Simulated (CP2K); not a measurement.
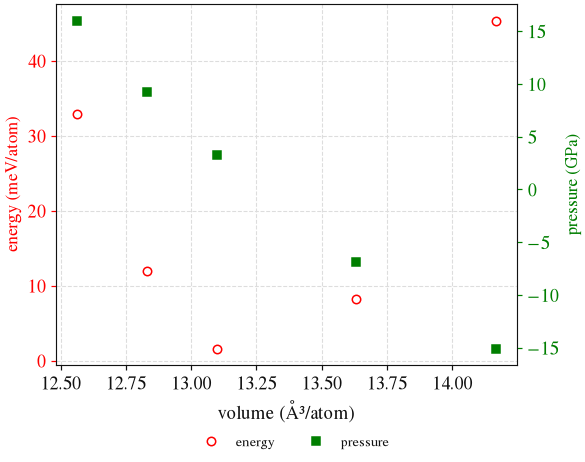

The figure shows the energy and pressure against volume for VRu, space group Pm-3m (No. 221).

Starting cell:
```cif
data_structure
_symmetry_space_group_name_H-M 'P 1'
_symmetry_Int_Tables_number 1
_cell_length_a 2.9900
_cell_length_b 2.9900
_cell_length_c 2.9900
_cell_angle_alpha 90.000
_cell_angle_beta 90.000
_cell_angle_gamma 90.000
_cell_volume 26.73
loop_
_atom_site_label
_atom_site_type_symbol
_atom_site_fract_x
_atom_site_fract_y
_atom_site_fract_z
_atom_site_occupancy
Ru1 Ru 0.00000 0.00000 0.00000 1
V1 V 0.50000 0.50000 0.50000 1
```

Method: DFT in Gaussian orbitals with a plane-wave density, collinear spins; energies at scaled volumes of the given cell, shape and fractions fixed, counted from the fit's minimum, third-order Birch-Murnaghan fit (CP2K 2026.2). Level: PBEsol, collinear spin.

- k mesh: 9×9×9
- occupations: Fermi–Dirac
- smearing width: 0.05 eV
- potentials: GTH PBE with UZH TZVP basis
- density cutoff: 6123 eV
- program settings: ngrids 4, basis sets Ru TZVP-MOLOPT-PBE-GTH-q16, basis sets V TZVP-MOLOPT-PBE-GTH-q13, cutoff ry 450 Ry, rel cutoff ry 60 Ry

The points at volume 13.37 Å³/atom and 13.90 Å³/atom are left out of the plot. What values does the calculation give there?

```csv
volume (Å³/atom),energy (meV/atom),pressure (GPa)
13.37,0.74,-2.08
13.90,23.39,-11.19
```

Run time: the PBEsol equation of state behind this (2 atoms in its input) took 37 min of wall time on one thread of Intel Xeon Platinum 8559C (Emerald Rapids). The host was shared with other jobs.
